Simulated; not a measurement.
Y4Ge8Ru7: nudged elastic band (part 1 of 3)

Y4Ge8Ru7 (defect cell, 19 atoms in the cell), computed with DFT with PBE, PAW plane waves, no spin polarisation.

The structure derives from an entry of the Crystallography Open Database.

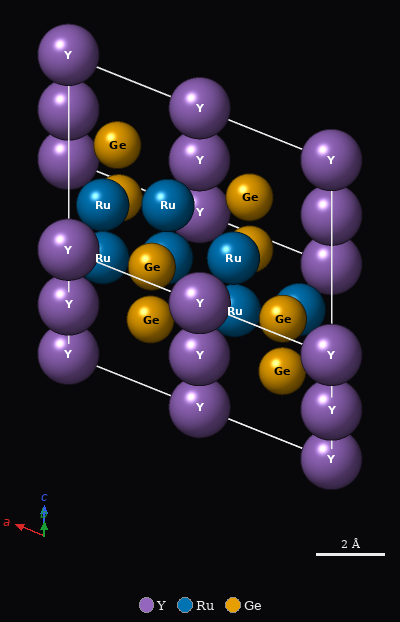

**Figure 1.** The structure as given in the input (spheres-only view of the cell of the calculation, seen at an oblique angle).

Input:
```yaml
crystal:
  lattice:
    - [0.0, 8.451082, -4.3e-07]
    - [8.451082, 0.0, -4.3e-07]
    - [2.11277025, 2.11277025, -4.91912921]
  atoms:
    - { symbol: "Y", position: [0.00141057, 0.0019001, 0.0034433] }
    - { symbol: Ru, position: [0.36891523, 0.12828597, 0.49823905] }
    - { symbol: Ru, position: [0.12320352, 0.37465524, 0.50507213] }
    - { symbol: Ge, position: [0.18789469, 0.18378011, 0.25631341] }
    - { symbol: Ge, position: [0.31243136, 0.31839112, 0.74191299] }
    - { symbol: "Y", position: [0.00096255, 0.49988135, -0.00847982] }
    - { symbol: Ru, position: [0.37419845, 0.62672533, 0.49931089] }
    - { symbol: Ge, position: [0.18588908, 0.68571865, 0.25807464] }
    - { symbol: Ge, position: [0.31276465, 0.81890484, 0.74158085] }
    - { symbol: "Y", position: [0.50227123, 0.00476254, -0.00238899] }
    - { symbol: Ru, position: [0.87042446, 0.11857705, 0.50450993] }
    - { symbol: Ru, position: [0.6275566, 0.38021138, 0.49516438] }
    - { symbol: Ge, position: [0.68928964, 0.185407, 0.2499877] }
    - { symbol: Ge, position: [0.80959172, 0.31110723, 0.74064471] }
    - { symbol: "Y", position: [0.50302905, 0.50192471, -0.00079556] }
    - { symbol: Ru, position: [0.87137332, 0.61970167, 0.507777] }
    - { symbol: Ru, position: [0.62319179, 0.87243694, 0.50399749] }
    - { symbol: Ge, position: [0.68456887, 0.68560717, 0.25602653] }
    - { symbol: Ge, position: [0.81503153, 0.81677361, 0.73946026] }
kpoints:
  mp_grid: { grid: [2, 2, 3] }
magnetization:
  spin_polarized: false
scf:
  occupations: { method: fermi_dirac, width: 0.05 }
hamiltonian:
  pseudopotentials: { kind: paw }
  xc: pbe
basis:
  ecutwfc: 420
neb:
  images: 3
  relax_end_points: true
  climbing: true
  f_tol: 0.1
  max_iterations: 40
  order_check: false
  final_atoms:
    - { symbol: "Y", position: [0.00141057, 0.0019001, 0.0034433] }
    - { symbol: Ru, position: [0.36891523, 0.12828597, 0.49823905] }
    - { symbol: Ru, position: [0.12320352, 0.37465524, 0.50507213] }
    - { symbol: Ge, position: [0.18789469, 0.18378011, 0.25631341] }
    - { symbol: Ge, position: [0.31243136, 0.31839112, 0.74191299] }
    - { symbol: "Y", position: [0.00096255, 0.49988135, -0.00847982] }
    - { symbol: Ru, position: [0.12730184, 0.87551552, 0.49944564] }
    - { symbol: Ge, position: [0.18588908, 0.68571865, 0.25807464] }
    - { symbol: Ge, position: [0.31276465, 0.81890484, 0.74158085] }
    - { symbol: "Y", position: [0.50227123, 0.00476254, -0.00238899] }
    - { symbol: Ru, position: [0.87042446, 0.11857705, 0.50450993] }
    - { symbol: Ru, position: [0.6275566, 0.38021138, 0.49516438] }
    - { symbol: Ge, position: [0.68928964, 0.185407, 0.2499877] }
    - { symbol: Ge, position: [0.80959172, 0.31110723, 0.74064471] }
    - { symbol: "Y", position: [0.50302905, 0.50192471, -0.00079556] }
    - { symbol: Ru, position: [0.87137332, 0.61970167, 0.507777] }
    - { symbol: Ru, position: [0.62319179, 0.87243694, 0.50399749] }
    - { symbol: Ge, position: [0.68456887, 0.68560717, 0.25602653] }
    - { symbol: Ge, position: [0.81503153, 0.81677361, 0.73946026] }
```

Launched with:
```bash
dft run input.yaml --threads 4 --pin off --max-ram 8192MiB --backend cpu --events-out ev --progress --plain --runs-dir out
```

What the program printed:
```
Warning: neb: disabling space-group detection — the band's intermediate images generally break the endpoint symmetry, so no spatial operation reduces the k-mesh or symmetrises the density, except that a semilocal band can use its path's symmetry ahead of convergence; time reversal is kept, so that k and −k are solved as one point where they differ and the mesh holds both, and exact exchange and, on two spinor components, a DFT+U term hold to it where the run has them: on two components no moment then forms, and a state that bears one, which a typed moment (crystal.atoms[].spin; refused beside efield: under a hybrid functional) reaches, can lie lower, under hf by electronvolts; crystal.symmetry.detect: false (a key that needs symmetry detection or time reversal refuses this as the deck is read) with time_reversal: false beside it drops time reversal too
Engine: dft, aarch64-unknown-linux-gnu
Pseudopotentials: kind: paw
Pseudopotential: Y, paw, valence charge 11, recommended cutoff 420 eV (normal), Y.paw
Pseudopotential: Ru, paw, valence charge 16, recommended cutoff 420 eV (normal), Ru.paw
Pseudopotential: Ge, paw, valence charge 14, recommended cutoff 420 eV (normal), Ge.paw
Functional definition: PBE
  parameter kappa = 0.804
  parameter beta = 0.06672455060314922
  exchange = pbe_x(kappa = kappa, mu = beta*pi^2/3)
  correlation = pbe_c(beta = beta)
parallel-image band execution: 3 concurrent image workers
NEB image 0
Crystal: 19 atoms, lattice volume = 351.328 Å³
Basis set: ecut = 420 eV, 6839 PW (Γ), exchange–correlation on 120×120×80 points (8 copies of the dense FFT grid, shifted against one another)
Bands: 161, of which v1, the nominal top of the filled ones, is band 134 counted from 1 (133 counted from 0)
Symmetry: 1 space group operations
k-points: 8 of 12 (time reversal used)
Non-local potential: Y, projectors of the file, l = 0: 3, l = 1: 2, l = 2: 2, l = 3: 1
Non-local potential: Ru, projectors of the file, l = 0: 3, l = 1: 2, l = 2: 2, l = 3: 1
Non-local potential: Ge, projectors of the file, l = 0: 2, l = 1: 2, l = 2: 3, l = 3: 1
PAW form: soft (Blöchl's): semilocal exchange-correlation on the pseudo side does not see the compensation charge
PAW one-centre angular grid: Y, 590 points (default); XC on 64 Gauss nodes
PAW one-centre angular grid: Ru, 590 points (default); XC on 64 Gauss nodes
PAW one-centre angular grid: Ge, 590 points (default); XC on 64 Gauss nodes
Initial density: superposition of atomic densities (neutral atoms: chi_scale 0, normalization atom), corrected by the library's trained network
Initial wavefunctions: pseudopotential atomic-orbital guess
Functional: x = pbe(κ = 0.804, μ = 0.2195149727645171), c = pbe(β = 0.06672455060314922)
SCF iter   1: F=—  HF=-90916.375659 eV  |F-HF|=—  |Δ(HF+E_count)|=         —  Δρ=4.90e-3  dr2=7.93e-2  ethr=1.77e-3  ⟨swp⟩=5.9  Hψ=4070  notcnv=0  defer=73
preconditioner: auto → Kerker (q_TF=auto, 2.608 Å⁻¹)  [metal: Δε(μ)=0.021 eV  Ē_g=16.312 eV  σ=0.050 eV  W_gap=0.10  n_scr=106 (ndim 8)  ℏωp=28.3 eV  f_vac=0.004  D(μ)=13.40/eV (n_scr^D=106)]
SCF iter   2: F=—  HF=-90916.372711 eV  |F-HF|=—  |Δ(HF+E_count)|=   2.95e-3  Δρ=2.35e-3  dr2=2.09e-2  ethr=2.96e-5  ⟨swp⟩=2.0  Hψ=1641  notcnv=0  defer=87
SCF iter   3: F=—  HF=-90916.371118 eV  |F-HF|=—  |Δ(HF+E_count)|=   1.59e-3  Δρ=4.32e-4  dr2=1.02e-3  ethr=7.78e-6  ⟨swp⟩=2.0  Hψ=1347  notcnv=0  defer=87
SCF iter   4: F=—  HF=-90916.371098 eV  |F-HF|=—  |Δ(HF+E_count)|=   1.97e-5  Δρ=1.26e-4  dr2=9.46e-5  ethr=3.82e-7  ⟨swp⟩=2.1  Hψ=2116  notcnv=0  defer=87
SCF iter   5: F=—  HF=-90916.371486 eV  |F-HF|=—  |Δ(HF+E_count)|=   3.88e-4  Δρ=6.85e-5  dr2=2.60e-5  ethr=3.53e-8  ⟨swp⟩=2.0  Hψ=2214  notcnv=0  defer=87
SCF iter   6: F=—  HF=-90916.371480 eV  |F-HF|=—  |Δ(HF+E_count)|=   6.46e-6  Δρ=2.87e-5  dr2=6.06e-6  ethr=9.70e-9  ⟨swp⟩=2.0  Hψ=2000  notcnv=0  defer=87
SCF iter   7: F=—  HF=-90916.371479 eV  |F-HF|=—  |Δ(HF+E_count)|=   3.86e-7  Δρ=8.95e-6  dr2=8.00e-7  ethr=2.26e-9  ⟨swp⟩=2.0  Hψ=1679  notcnv=0  defer=87
SCF iter   8: F=—  HF=-90916.371479 eV  |F-HF|=—  |Δ(HF+E_count)|=  7.28e-10  Δρ=3.60e-6  dr2=1.05e-7  ethr=2.98e-10  ⟨swp⟩=2.0  Hψ=1663  notcnv=0  defer=87
SCF iter   9: F=-90916.371479 eV  HF=-90916.371479 eV  |F-HF|=1.02e-8  |Δ(HF+E_count)|=   9.37e-9  Δρ=1.56e-6  dr2=2.08e-8  ethr=3.73e-11  ⟨swp⟩=4.0  Hψ=3670  notcnv=0
SCF 1 converged in 9 iterations: F = -90916.371479 eV  dr2 = 2.08e-8
  greatest PAW one-centre occupation: 0.998 electrons in one spin orbital (limit 2), on the Ru atom at site 10 (counted from 0), in its partial waves of l = 0
NSCF: frozen V_eff on 8 k-points
NEB image 4
SCF iter   1: F=—  HF=-90916.353444 eV  |F-HF|=—  |Δ(HF+E_count)|=         —  Δρ=5.06e-3  dr2=9.34e-2  ethr=1.77e-3  ⟨swp⟩=5.9  Hψ=4078  notcnv=0  defer=72
preconditioner: auto → Kerker (q_TF=auto, 2.608 Å⁻¹)  [metal: Δε(μ)=0.018 eV  Ē_g=16.314 eV  σ=0.050 eV  W_gap=0.09  n_scr=106 (ndim 8)  ℏωp=28.3 eV  f_vac=0.004  D(μ)=13.46/eV (n_scr^D=106)]
SCF iter   2: F=—  HF=-90916.349732 eV  |F-HF|=—  |Δ(HF+E_count)|=   3.71e-3  Δρ=2.40e-3  dr2=2.39e-2  ethr=3.48e-5  ⟨swp⟩=2.0  Hψ=1641  notcnv=0  defer=87
SCF iter   3: F=—  HF=-90916.347926 eV  |F-HF|=—  |Δ(HF+E_count)|=   1.81e-3  Δρ=4.42e-4  dr2=1.11e-3  ethr=8.93e-6  ⟨swp⟩=2.0  Hψ=1311  notcnv=0  defer=87
SCF iter   4: F=—  HF=-90916.347911 eV  |F-HF|=—  |Δ(HF+E_count)|=   1.50e-5  Δρ=1.26e-4  dr2=9.96e-5  ethr=4.14e-7  ⟨swp⟩=2.2  Hψ=2186  notcnv=0  defer=87
SCF iter   5: F=—  HF=-90916.348290 eV  |F-HF|=—  |Δ(HF+E_count)|=   3.80e-4  Δρ=6.93e-5  dr2=2.70e-5  ethr=3.72e-8  ⟨swp⟩=2.0  Hψ=2221  notcnv=0  defer=87
SCF iter   6: F=—  HF=-90916.348283 eV  |F-HF|=—  |Δ(HF+E_count)|=   7.49e-6  Δρ=2.99e-5  dr2=6.63e-6  ethr=1.01e-8  ⟨swp⟩=2.0  Hψ=2003  notcnv=0  defer=87
SCF iter   7: F=—  HF=-90916.348282 eV  |F-HF|=—  |Δ(HF+E_count)|=   4.53e-7  Δρ=9.48e-6  dr2=9.27e-7  ethr=2.47e-9  ⟨swp⟩=2.0  Hψ=1731  notcnv=0  defer=87
SCF iter   8: F=—  HF=-90916.348282 eV  |F-HF|=—  |Δ(HF+E_count)|=   1.00e-8  Δρ=3.93e-6  dr2=1.22e-7  ethr=3.46e-10  ⟨swp⟩=2.0  Hψ=1777  notcnv=0  defer=87
SCF iter   9: F=-90916.348282 eV  HF=-90916.348282 eV  |F-HF|=1.59e-8  |Δ(HF+E_count)|=   1.30e-8  Δρ=1.81e-6  dr2=2.45e-8  ethr=3.73e-11  ⟨swp⟩=4.0  Hψ=3767  notcnv=0
SCF 2 converged in 9 iterations: F = -90916.348282 eV  dr2 = 2.45e-8
[... from here on the iterations of each SCF are left out, up to the last one ...]
NSCF: frozen V_eff on 8 k-points
NEB end point (image 0): max|allowed force component| = 1.039e0 eV/Å (the criterion of neb.relax_end_points is 2.000e-2)
NEB end point (image 4): max|allowed force component| = 1.188e0 eV/Å (the criterion of neb.relax_end_points is 2.000e-2)
NEB image 0, for its relaxation
Initial density: handed on by an earlier stage of this run
Initial wavefunctions: those handed on with the density
preconditioner: auto → Kerker (q_TF=auto, 2.608 Å⁻¹)  [metal: Δε(μ)=0.007 eV  Ē_g=16.316 eV  σ=0.050 eV  W_gap=0.03  n_scr=106 (ndim 8)  ℏωp=28.3 eV  f_vac=0.003  D(μ)=13.88/eV (n_scr^D=106)]
SCF 3 converged in 6 iterations: F = -90916.371479 eV  dr2 = 1.00e-11
NEB image 0, for its relaxation
preconditioner: auto → Kerker (q_TF=auto, 2.608 Å⁻¹)  [metal: Δε(μ)=0.048 eV  Ē_g=16.311 eV  σ=0.050 eV  W_gap=0.23  n_scr=106 (ndim 8)  ℏωp=28.3 eV  f_vac=0.001  D(μ)=13.57/eV (n_scr^D=106)]
SCF 4 converged in 9 iterations: F = -90916.725587 eV  dr2 = 6.92e-8
NEB image 0, for its relaxation
preconditioner: auto → Kerker (q_TF=auto, 2.608 Å⁻¹)  [metal: Δε(μ)=0.034 eV  Ē_g=16.309 eV  σ=0.050 eV  W_gap=0.17  n_scr=106 (ndim 8)  ℏωp=28.3 eV  f_vac=0.000  D(μ)=14.58/eV (n_scr^D=122)]
SCF 5 converged in 9 iterations: F = -90916.786113 eV  dr2 = 2.48e-8
NEB image 0, for its relaxation
preconditioner: auto → Kerker (q_TF=auto, 2.608 Å⁻¹)  [metal: Δε(μ)=0.023 eV  Ē_g=16.308 eV  σ=0.050 eV  W_gap=0.12  n_scr=106 (ndim 8)  ℏωp=28.3 eV  f_vac=0.001  D(μ)=14.62/eV (n_scr^D=126)]
SCF 6 converged in 8 iterations: F = -90916.796712 eV  dr2 = 3.02e-8
NEB image 0, for its relaxation
preconditioner: auto → Kerker (q_TF=auto, 2.608 Å⁻¹)  [metal: Δε(μ)=0.025 eV  Ē_g=16.306 eV  σ=0.050 eV  W_gap=0.12  n_scr=106 (ndim 8)  ℏωp=28.3 eV  f_vac=0.001  D(μ)=14.69/eV (n_scr^D=126)]
SCF 7 converged in 7 iterations: F = -90916.797640 eV  dr2 = 1.34e-8
NEB image 0
preconditioner: auto → Kerker (q_TF=auto, 2.608 Å⁻¹)  [metal: Δε(μ)=0.024 eV  Ē_g=16.306 eV  σ=0.050 eV  W_gap=0.12  n_scr=106 (ndim 8)  ℏωp=28.3 eV  f_vac=0.001  D(μ)=14.70/eV (n_scr^D=126)]
SCF 8 converged in 6 iterations: F = -90916.797640 eV  dr2 = 9.81e-12
NSCF: frozen V_eff on 8 k-points
NEB end point (image 0): relaxed in 39 SCF iterations, 0.426161 eV lower, largest move of an atom 0.215 Å; not tested for a saddle point
NEB image 4, for its relaxation
preconditioner: auto → Kerker (q_TF=auto, 2.608 Å⁻¹)  [metal: Δε(μ)=0.007 eV  Ē_g=16.318 eV  σ=0.050 eV  W_gap=0.03  n_scr=106 (ndim 8)  ℏωp=28.3 eV  f_vac=0.003  D(μ)=14.03/eV (n_scr^D=114)]
SCF 9 converged in 6 iterations: F = -90916.348282 eV  dr2 = 1.63e-11
NEB image 4, for its relaxation
preconditioner: auto → Kerker (q_TF=auto, 2.608 Å⁻¹)  [metal: Δε(μ)=0.051 eV  Ē_g=16.313 eV  σ=0.050 eV  W_gap=0.25  n_scr=106 (ndim 8)  ℏωp=28.3 eV  f_vac=0.001  D(μ)=13.49/eV (n_scr^D=106)]
SCF 10 converged in 9 iterations: F = -90916.715898 eV  dr2 = 7.01e-8
NEB image 4, for its relaxation
preconditioner: auto → Kerker (q_TF=auto, 2.608 Å⁻¹)  [metal: Δε(μ)=0.041 eV  Ē_g=16.312 eV  σ=0.050 eV  W_gap=0.20  n_scr=106 (ndim 8)  ℏωp=28.3 eV  f_vac=0.000  D(μ)=14.42/eV (n_scr^D=122)]
SCF 11 converged in 9 iterations: F = -90916.781550 eV  dr2 = 4.59e-8
NEB image 4, for its relaxation
preconditioner: auto → Kerker (q_TF=auto, 2.608 Å⁻¹)  [metal: Δε(μ)=0.024 eV  Ē_g=16.307 eV  σ=0.050 eV  W_gap=0.12  n_scr=106 (ndim 8)  ℏωp=28.3 eV  f_vac=0.001  D(μ)=14.69/eV (n_scr^D=126)]
SCF 12 converged in 8 iterations: F = -90916.796912 eV  dr2 = 4.94e-8
NEB image 4, for its relaxation
preconditioner: auto → Kerker (q_TF=auto, 2.608 Å⁻¹)  [metal: Δε(μ)=0.024 eV  Ē_g=16.306 eV  σ=0.050 eV  W_gap=0.12  n_scr=106 (ndim 8)  ℏωp=28.3 eV  f_vac=0.001  D(μ)=14.68/eV (n_scr^D=126)]
SCF 13 converged in 7 iterations: F = -90916.797650 eV  dr2 = 8.18e-9
NEB image 4
SCF 14 converged in 6 iterations: F = -90916.797650 eV  dr2 = 4.65e-12
NSCF: frozen V_eff on 8 k-points
NEB end point (image 4): relaxed in 39 SCF iterations, 0.449368 eV lower, largest move of an atom 0.224 Å; not tested for a saddle point
NEB image 1
preconditioner: auto → Kerker (q_TF=auto, 2.608 Å⁻¹)  [metal: Δε(μ)=0.024 eV  Ē_g=16.316 eV  σ=0.050 eV  W_gap=0.12  n_scr=106 (ndim 8)  ℏωp=28.3 eV  f_vac=0.000  D(μ)=14.01/eV (n_scr^D=114)]
SCF 15 converged in 8 iterations: F = -90911.870540 eV  dr2 = 7.22e-8
NEB image 2
preconditioner: auto → Kerker (q_TF=auto, 2.608 Å⁻¹)  [metal: Δε(μ)=0.045 eV  Ē_g=16.367 eV  σ=0.050 eV  W_gap=0.22  n_scr=106 (ndim 8)  ℏωp=28.3 eV  f_vac=0.000  D(μ)=10.41/eV (n_scr^D=68)]
SCF 16 converged in 8 iterations: F = -90904.931115 eV  dr2 = 9.44e-8
NEB image 3
SCF 17 converged in 8 iterations: F = -90911.869028 eV  dr2 = 7.22e-8
NEB iter   1: max|band force component| = 1.445e1 eV/Å  barrier→ = 11.8665 eV  barrier← = 11.8665 eV  Δτ_max = 0.2000 Å  (54 SCF iters)
NEB image 1
preconditioner: auto → Kerker (q_TF=auto, 2.608 Å⁻¹)  [metal: Δε(μ)=0.029 eV  Ē_g=16.325 eV  σ=0.050 eV  W_gap=0.14  n_scr=106 (ndim 8)  ℏωp=28.3 eV  f_vac=0.001  D(μ)=14.75/eV (n_scr^D=126)]
SCF 18 converged in 10 iterations: F = -90914.592981 eV  dr2 = 3.05e-8
```

Time and hardware: the run behind this (19 atoms in its input) took 12 min (wall time) on 4 threads of Arm Neoverse V1, with a peak memory of 2.4 GiB. The host was shared, so the time is rough. The program was a development build.
